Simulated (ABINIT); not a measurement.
# A GW chain in ABINIT: Ca2Pb (Fm-3m)

Aim: the G0W0 gap of Ca2Pb (Fm-3m) on LDA, step by step.

Method: LDA and many-body steps on it, plane waves, in ABINIT 10.8.3.

## 1. The structure

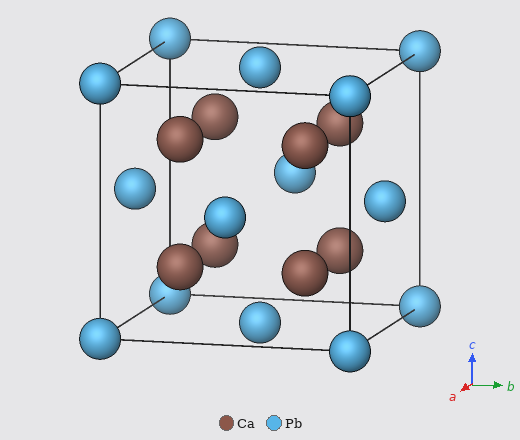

The cell as given, slightly off an axis (calcium brown, lead blue). This picture shows the conventional cell, with its axes. Some periodic images of atoms are drawn too.

The cell and positions are those that the Materials Project relaxed with its own functionals (PBE, PBE+U or r2SCAN), kept fixed. Spin-orbit coupling is left out unless a step names it.

## 2. Ground state

This step: ABINIT 10.8.3; DFT, LDA, plane waves, norm-conserving pseudopotentials.

The ground-state density comes first.

run.abi

```
acell 3*1.0 Angstrom
rprim 
  0.000000000000 3.801573480000 3.801573480000
  3.801573480000 0.000000000000 3.801573480000
  3.801573480000 3.801573480000 0.000000000000
ntypat 2
znucl 20 82
natom 3
typat 1 1 2
xred 
  0.750000000000 0.750000000000 0.750000000000
  0.250000000000 0.250000000000 0.250000000000
  0.000000000000 0.000000000000 0.000000000000
pp_dirpath "pseudos"
pseudos "Ca.upf, Pb.upf"
ecut 30
ngkpt 6 6 6
nshiftk 1
shiftk 0 0 0
kptopt 1
chksymbreak 0
nband 22
occopt 1
tolvrs 1e-10
nstep 60
prtwf 0
optforces 0
optstress 0
indata_prefix "in"
outdata_prefix "out"
tmpdata_prefix "tmp"
```

Run with:

```
> OMP_NUM_THREADS=1 mpirun -n 4 abinit run.abi > log
```

Numbers of over 12 decimals in the logs are rounded to 6 here.

What it wrote:

```text
.Version 10.8.3 of ABINIT. v10.8.2 released Aug 2026.

 Symmetries : space group Fm -3 m (#225); Bravais cF (face-center cubic)
================================================================================
 Values of the parameters that define the memory need of the present run
     intxc =       0    ionmov =       0      iscf =       7    lmnmax =       6
     lnmax =       6     mgfft =      54  mpssoang =       3    mqgrid =    3001
     natom =       3  nloc_mem =       1    nspden =       1   nspinor =       1
    nsppol =       1      nsym =      48    n1xccc =    2501    ntypat =       2
    occopt =       1   xclevel =       1
-    mband =          22        mffmem =           1         mkmem =           4
       mpw =        5846          nfft =      157464          nkpt =          16
================================================================================
  Rough estimation (10% accuracy) of disk space for files :
================================================================================

--------------------------------------------------------------------------------
------------- Echo of variables that govern the present computation ------------
--------------------------------------------------------------------------------
 -outvars: echo values of preprocessed input variables --------
            acell      1.8897261259E+00  1.8897261259E+00  1.8897261259E+00 Bohr

      chksymbreak           0
             ecut      3.00000000E+01 Hartree
-          fftalg         312

              ixc       -1012
              kpt      0.00000000E+00  0.00000000E+00  0.00000000E+00
                       1.66666667E-01  0.00000000E+00  0.00000000E+00
                       3.33333333E-01  0.00000000E+00  0.00000000E+00
                       5.00000000E-01  0.00000000E+00  0.00000000E+00
                       1.66666667E-01  1.66666667E-01  0.00000000E+00
                       3.33333333E-01  1.66666667E-01  0.00000000E+00
                       5.00000000E-01  1.66666667E-01  0.00000000E+00
                      -3.33333333E-01  1.66666667E-01  0.00000000E+00
                      -1.66666667E-01  1.66666667E-01  0.00000000E+00
   [... 5 further rows ...]
                      -3.33333333E-01  3.33333333E-01  1.66666667E-01
                      -3.33333333E-01  5.00000000E-01  1.66666667E-01
         kptrlatt        6    0    0      0    6    0      0    0    6
          kptrlen      6.09576905E+01
P           mkmem           4
            natom           3
            nband          22
            ngfft          54      54      54
             nkpt          16
            nstep          60
             nsym          48
           ntypat           2
              occ      2.000000  2.000000  2.000000  2.000000  2.000000  2.000000
                       2.000000  2.000000  2.000000  2.000000  2.000000  2.000000
                       2.000000  2.000000  2.000000  2.000000  2.000000  0.000000
                       0.000000  0.000000  0.000000  0.000000
        optforces           0
        optstress           0
            prtwf           0
            rprim      0.0000000000E+00  3.8015734800E+00  3.8015734800E+00
[...]
spgroup         225

           tolvrs      1.00000000E-10

             xred      7.5000000000E-01  7.5000000000E-01  7.5000000000E-01
[...]
znucl       20.00000   82.00000

================================================================================

 chkinp: Checking input parameters for consistency.

================================================================================
== DATASET  1 ==================================================================
-   mpi_nproc: 4, omp_nthreads: 1 (-1 if OMP is not activated)

--- !DatasetInfo
iteration_state: {dtset: 1, }
dimensions: {natom: 3, nkpt: 16, mband: 22, nsppol: 1, nspinor: 1, nspden: 1, mpw: 5846, }
cutoff_energies: {ecut:  30.0, pawecutdg:  -1.0, }
electrons: {nelect:   3.40000000E+01, charge:   0.00000000E+00, occopt:   1.00000000E+00, tsmear:   1.00000000E-02, }

 Real(R)+Recip(G) space primitive vectors, cartesian coordinates (Bohr,Bohr^-1):
 R(1)=  0.0000000  7.1839327  7.1839327  G(1)= -0.0695998  0.0695998  0.0695998
 R(2)=  7.1839327  0.0000000  7.1839327  G(2)=  0.0695998 -0.0695998  0.0695998
 R(3)=  7.1839327  7.1839327  0.0000000  G(3)=  0.0695998  0.0695998 -0.0695998
 Unit cell volume ucvol=  7.4150958E+02 bohr^3
 Angles (23,13,12)=  6.00000000E+01  6.00000000E+01  6.00000000E+01 degrees

 getcut: wavevector=  0.0000  0.0000  0.0000  ngfft=  54  54  54
         ecut(hartree)=     30.000   => boxcut(ratio)=   2.15645

--- Pseudopotential description ------------------------------------------------
- Ca Generated using ONCVPSP code by D. R. Hamann
- 20.00000  10.00000  180309                  znucl, zion, pspdat
12 -1012 2 -1 1724                            pspcod,pspxc,lmax,lloc,mmax
     nproj     2     2     2
  pspatm : epsatm=   12.51424511
         --- l  ekb(1:nproj) -->
[...]
pspatm: atomic psp has been read  and splines computed

- Pb Generated using ONCVPSP code by D. R. Hamann
- 82.00000  14.00000  180309                  znucl, zion, pspdat
12 -1012 2 -1 1638                            pspcod,pspxc,lmax,lloc,mmax
     nproj     2     2     2
  pspatm : epsatm=   44.14136491
         --- l  ekb(1:nproj) -->
[...]
pspatm: atomic psp has been read  and splines computed

   2.35177507E+03                                ecore*ucvol(ha*bohr**3)
--------------------------------------------------------------------------------

_setup2: Arith. and geom. avg. npw (full set) are    5817.458    5817.437

================================================================================

--- !BeginCycle
iteration_state: {dtset: 1, }
solver: {iscf: 7, nstep: 60, nline: 4, wfoptalg: 0, }
tolerances: {tolvrs: 1.00E-10, }

     iter   Etot(hartree)      deltaE(h)  residm     vres2
 ETOT  1  -147.32749478006    -1.473E+02 4.056E-01 1.102E+02
 ETOT  2  -147.67216872077    -3.447E-01 7.743E-03 7.699E+00
 ETOT  3  -147.67330840397    -1.140E-03 2.953E-03 1.745E+00
 ETOT  4  -147.67349458621    -1.862E-04 1.612E-03 3.946E-01
 ETOT  5  -147.67352833853    -3.375E-05 1.428E-03 7.488E-03
 ETOT  6  -147.67353126771    -2.929E-06 1.640E-03 3.583E-04
 ETOT  7  -147.67353175944    -4.917E-07 1.006E-03 4.641E-05
 ETOT  8  -147.67353185659    -9.715E-08 1.367E-03 4.913E-06
 ETOT  9  -147.67353187584    -1.925E-08 9.775E-04 7.868E-07
 ETOT 10  -147.67353187975    -3.915E-09 8.691E-04 1.209E-07
 ETOT 11  -147.67353188055    -7.941E-10 7.542E-04 4.045E-08
 ETOT 12  -147.67353188070    -1.574E-10 5.934E-04 7.228E-10
 ETOT 13  -147.67353188075    -4.357E-11 4.824E-04 9.545E-10
 ETOT 14  -147.67353188075    -1.791E-12 3.545E-04 1.777E-11

 At SCF step   14       vres2   =  1.78E-11 < tolvrs=  1.00E-10 =>converged.

--- !ResultsGS
iteration_state: {dtset: 1, }
comment   : Summary of ground state results
lattice_vectors:
- [  0.0000000,   7.1839327,   7.1839327, ]
- [  7.1839327,   0.0000000,   7.1839327, ]
- [  7.1839327,   7.1839327,   0.0000000, ]
lattice_lengths: [  10.15962,   10.15962,   10.15962, ]
lattice_angles: [ 60.000,  60.000,  60.000, ] # degrees, (23, 13, 12)
lattice_volume:   7.4150958E+02
convergence: {deltae: -1.791E-12, res2:  1.777E-11, residm:  3.545E-04, diffor:  0.000E+00, }
etotal    :  -1.47673532E+02
entropy   :   0.00000000E+00
fermie    :   1.20238230E-01
cartesian_stress_tensor: null
pressure_GPa: null
xred      :
- [  7.5000E-01,   7.5000E-01,   7.5000E-01, Ca]
- [  2.5000E-01,   2.5000E-01,   2.5000E-01, Ca]
- [  0.0000E+00,   0.0000E+00,   0.0000E+00, Pb]
cartesian_forces: null
force_length_stats: {min: null, max: null, mean: null, }

 Integrated electronic density in atomic spheres:
 ------------------------------------------------
 Atom  Sphere_radius  Integrated_density
[...]
2        2.00000          7.56899215
    3        2.00000         10.05772113
================================================================================

 ----iterations are completed or convergence reached----

 Mean square residual over all n,k,spin=   57.621E-07; max=  35.451E-05
 reduced coordinates (array xred) for    3 atoms
       0.750000000000      0.750000000000      0.750000000000
       0.250000000000      0.250000000000      0.250000000000
       0.000000000000      0.000000000000      0.000000000000
 rms dE/dt=  0.0000E+00; max dE/dt=  0.0000E+00; dE/dt below (all hartree)
    1       0.000000000000      0.000000000000      0.000000000000
    2       0.000000000000      0.000000000000      0.000000000000
    3       0.000000000000      0.000000000000      0.000000000000

 cartesian coordinates (angstrom) at end:
    1      5.702360     5.702360     5.702360
    2      1.900787     1.900787     1.900787
    3      0.000000     0.000000     0.000000
 length scales=  1.889726125908  1.889726125908  1.889726125908 bohr
              =  1.000000000000  1.000000000000  1.000000000000 angstroms
 prteigrs : about to open file out_EIG
 Fermi (or HOMO) energy (hartree) =   0.12024   Average Vxc (hartree)=  -0.32053
 Eigenvalues (hartree) for nkpt=  16  k points:
 kpt#   1, nband= 22, wtk=  0.00463, kpt=  0.0000  0.0000  0.0000 (reduced coord)
  -1.37516   -1.37436   -0.68701   -0.68701   -0.68701   -0.68388   -0.68388   -0.68388
  -0.44264   -0.44264   -0.44264   -0.44146   -0.44146   -0.16692    0.11230    0.11230
   0.11230    0.15274    0.18699    0.18699    0.28457    0.28699
 prteigrs : prtvol=0 or 1, do not print more k-points.

--- !EnergyTerms
iteration_state     : {dtset: 1, }
comment             : Components of total free energy in Hartree
kinetic             :  6.07045076310448E+01
hartree             :  3.74844660537311E+01
xc                  : -3.42487637913495E+01
Ewald energy        : -8.63954395408478E+01
psp_core            :  3.17160444284959E+00
local_psp           : -1.20592750409819E+02
non_local_psp       : -7.79715626635936E+00
total_energy        : -1.47673531880750E+02
total_energy_eV     : -4.01840151431527E+03
band_energy         : -1.78947651203812E+01

== END DATASET(S) ==============================================================
================================================================================

 -outvars: echo values of variables after computation  --------
           etotal     -1.4767353188E+02
            nband          22
             nkpt          16
          spgroup         225
 [... the other variables as echoed above ...]

 Calculation completed.
```

Run time: 27 s. Hardware: 4 MPI ranks of Arm Neoverse V2, shared host; peak memory 0.41 GiB.

Numbers from this step:

```
total energy               : -4018.4015 eV
gap                        : 0.6721 eV
k of the valence top       : 0.5, 0, 0
k of the conduction bottom : 0.5, 0.5, 0
least direct gap           : 0.7222 eV
```

The gap is indirect, with the least direct gap 0.05 eV higher.

## 3. Empty states on the mesh, 2×2×2 mesh, 68 bands

The sums over transitions need many empty states on a uniform mesh; this step solves for them.

Edit run.abi of step 2 so:

```diff
@@ -16,3 +16,3 @@
 ecut 30
-ngkpt 6 6 6
+ngkpt 2 2 2
 nshiftk 1
@@ -21,9 +21,10 @@
 chksymbreak 0
-nband 22
-occopt 1
-tolvrs 1e-10
+iscf -2
+irdden 1
+istwfk *1
+nband 68
+nbdbuf 6
+tolwfr 1e-09
 nstep 60
-prtwf 0
-optforces 0
-optstress 0
+prtvol 0
 indata_prefix "in"
```

What it wrote:

```text
.Version 10.8.3 of ABINIT. v10.8.2 released Aug 2026.

 Symmetries : space group Fm -3 m (#225); Bravais cF (face-center cubic)
[... echo of the input left out ...]
== DATASET  1 ==================================================================
-   mpi_nproc: 4, omp_nthreads: 1 (-1 if OMP is not activated)
-    --> not optimal distribution: autoparal keyword recommended in input file <--

--- !DatasetInfo
iteration_state: {dtset: 1, }
dimensions: {natom: 3, nkpt: 3, mband: 68, nsppol: 1, nspinor: 1, nspden: 1, mpw: 5817, }
cutoff_energies: {ecut:  30.0, pawecutdg:  -1.0, }
electrons: {nelect:   3.40000000E+01, charge:   0.00000000E+00, occopt:   1.00000000E+00, tsmear:   1.00000000E-02, }

 Real(R)+Recip(G) space primitive vectors, cartesian coordinates (Bohr,Bohr^-1):
 R(1)=  0.0000000  7.1839327  7.1839327  G(1)= -0.0695998  0.0695998  0.0695998
 R(2)=  7.1839327  0.0000000  7.1839327  G(2)=  0.0695998 -0.0695998  0.0695998
 R(3)=  7.1839327  7.1839327  0.0000000  G(3)=  0.0695998  0.0695998 -0.0695998
 Unit cell volume ucvol=  7.4150958E+02 bohr^3
 Angles (23,13,12)=  6.00000000E+01  6.00000000E+01  6.00000000E+01 degrees

 getcut: wavevector=  0.0000  0.0000  0.0000  ngfft=  54  54  54
         ecut(hartree)=     30.000   => boxcut(ratio)=   2.15645

--- Pseudopotential description ------------------------------------------------
- Ca Generated using ONCVPSP code by D. R. Hamann
- 20.00000  10.00000  180309                  znucl, zion, pspdat
12 -1012 2 -1 1724                            pspcod,pspxc,lmax,lloc,mmax
     nproj     2     2     2
  pspatm : epsatm=   12.51424511
         --- l  ekb(1:nproj) -->
             0   10.026170    0.975458
             1    2.942990    0.445396
             2   -3.490458   -1.115963
 pspatm: atomic psp has been read  and splines computed

- Pb Generated using ONCVPSP code by D. R. Hamann
- 82.00000  14.00000  180309                  znucl, zion, pspdat
12 -1012 2 -1 1638                            pspcod,pspxc,lmax,lloc,mmax
     nproj     2     2     2
  pspatm : epsatm=   44.14136491
         --- l  ekb(1:nproj) -->
[...]
pspatm: atomic psp has been read  and splines computed

--------------------------------------------------------------------------------

================================================================================
 prteigrs : about to open file out_EIG
 Non-SCF case, kpt    1 (  0.00000  0.00000  0.00000), residuals and eigenvalues=
  6.82E-10  3.98E-10  6.33E-10  7.30E-10  9.27E-10  1.31E-10  3.43E-10  4.70E-10
  3.40E-10  5.18E-10  8.87E-10  2.68E-10  7.24E-10  1.80E-10  5.06E-10  7.89E-10
  9.43E-10  7.20E-10  2.10E-10  3.95E-10  3.62E-10  5.20E-10  6.40E-10  3.04E-10
[...]
2.70E-09  3.44E-04  3.46E-08  1.38E-07
 -1.3752E+00 -1.3744E+00 -6.8701E-01 -6.8701E-01 -6.8701E-01 -6.8388E-01
 -6.8388E-01 -6.8388E-01 -4.4264E-01 -4.4264E-01 -4.4264E-01 -4.4146E-01
 -4.4146E-01 -1.6692E-01  1.1230E-01  1.1230E-01  1.1230E-01  1.5274E-01
[...]
9.3988E-01  9.3988E-01  9.4839E-01  9.4839E-01  9.4839E-01  9.5890E-01
  9.5890E-01  9.5890E-01  9.8757E-01  1.0095E+00  1.0514E+00  1.0525E+00
  1.0706E+00  1.0706E+00
 prteigrs : prtvol=0 or 1, do not print more k-points.

--- !ResultsGS
iteration_state: {dtset: 1, }
comment   : Summary of ground state results
lattice_vectors:
- [  0.0000000,   7.1839327,   7.1839327, ]
- [  7.1839327,   0.0000000,   7.1839327, ]
- [  7.1839327,   7.1839327,   0.0000000, ]
lattice_lengths: [  10.15962,   10.15962,   10.15962, ]
lattice_angles: [ 60.000,  60.000,  60.000, ] # degrees, (23, 13, 12)
lattice_volume:   7.4150958E+02
convergence: {deltae:  0.000E+00, res2:  0.000E+00, residm:  9.963E-10, diffor:  0.000E+00, }
etotal    :  -1.47673532E+02
entropy   :   0.00000000E+00
fermie    :   1.20238230E-01
cartesian_stress_tensor: null
pressure_GPa: null
xred      :
- [  7.5000E-01,   7.5000E-01,   7.5000E-01, Ca]
- [  2.5000E-01,   2.5000E-01,   2.5000E-01, Ca]
- [  0.0000E+00,   0.0000E+00,   0.0000E+00, Pb]
cartesian_forces: null
force_length_stats: {min: null, max: null, mean: null, }

 Integrated electronic density in atomic spheres:
 ------------------------------------------------
 Atom  Sphere_radius  Integrated_density
[...]
================================================================================

 ----iterations are completed or convergence reached----

 Mean square residual over all n,k,spin=   51.327E-11; max=  99.630E-11
 reduced coordinates (array xred) for    3 atoms
[...]
0.250000000000      0.250000000000      0.250000000000
       0.000000000000      0.000000000000      0.000000000000

 cartesian coordinates (angstrom) at end:
    1      5.702360     5.702360     5.702360
    2      1.900787     1.900787     1.900787
    3      0.000000     0.000000     0.000000
 length scales=  1.889726125908  1.889726125908  1.889726125908 bohr
              =  1.000000000000  1.000000000000  1.000000000000 angstroms
 prteigrs : about to open file out_EIG
 Eigenvalues (hartree) for nkpt=   3  k points:
 kpt#   1, nband= 68, wtk=  0.12500, kpt=  0.0000  0.0000  0.0000 (reduced coord)
[...]
0.83620    0.93326    0.93326    0.93326    0.93382    0.93988    0.93988    0.93988
   0.94839    0.94839    0.94839    0.95890    0.95890    0.95890    0.98757    1.00946
   1.05136    1.05249    1.07063    1.07063
 prteigrs : prtvol=0 or 1, do not print more k-points.

== END DATASET(S) ==============================================================
================================================================================

 -outvars: echo values of variables after computation  --------
            nband          68
             nkpt           3
          spgroup         225
 [... the other variables as echoed above ...]

 Calculation completed.
```

Elapsed: 11 s, on 4 MPI ranks; peak memory 0.32 GiB; 44 s of CPU time.

This step gave:

* gap: 0.6721 eV
* k of the valence top: 0.5, 0, 0
* k of the conduction bottom: 0.5, 0.5, 0
* least direct gap: 0.7222 eV
* k points computed: 3
* lowest point of the top converged band, above the valence top: 22.82 eV

On this mesh the gap is 0.672 eV.

[end of part 1 of 2]

[Paths, hosts, dates, memory and timing lines, banners, echoed tables and standing remarks are left out of the program output.]

[Logs are printed without paths, hosts, clocks, repeated set-up lines and the standing remarks that a program may print on its own settings, such as how far it seeks lower states.]

[Runs of the session that timed out or met a known fault of the program may be left out.]

[Hosts, paths, dates, database ids (printed as entryN), source tags and the programs' standing remarks are cut or masked in the printed files.]

[G0W0 gaps are taken among the corrected bands and points alone; a level outside them can change the order at an edge.]

[Where the unnamed code stands beside ABINIT at settings called matched, ABINIT's density can come from a denser mesh and the files from another edition; pairs whose starting gaps differed by over 0.03 eV were left out, so agreement reads better than it is.]
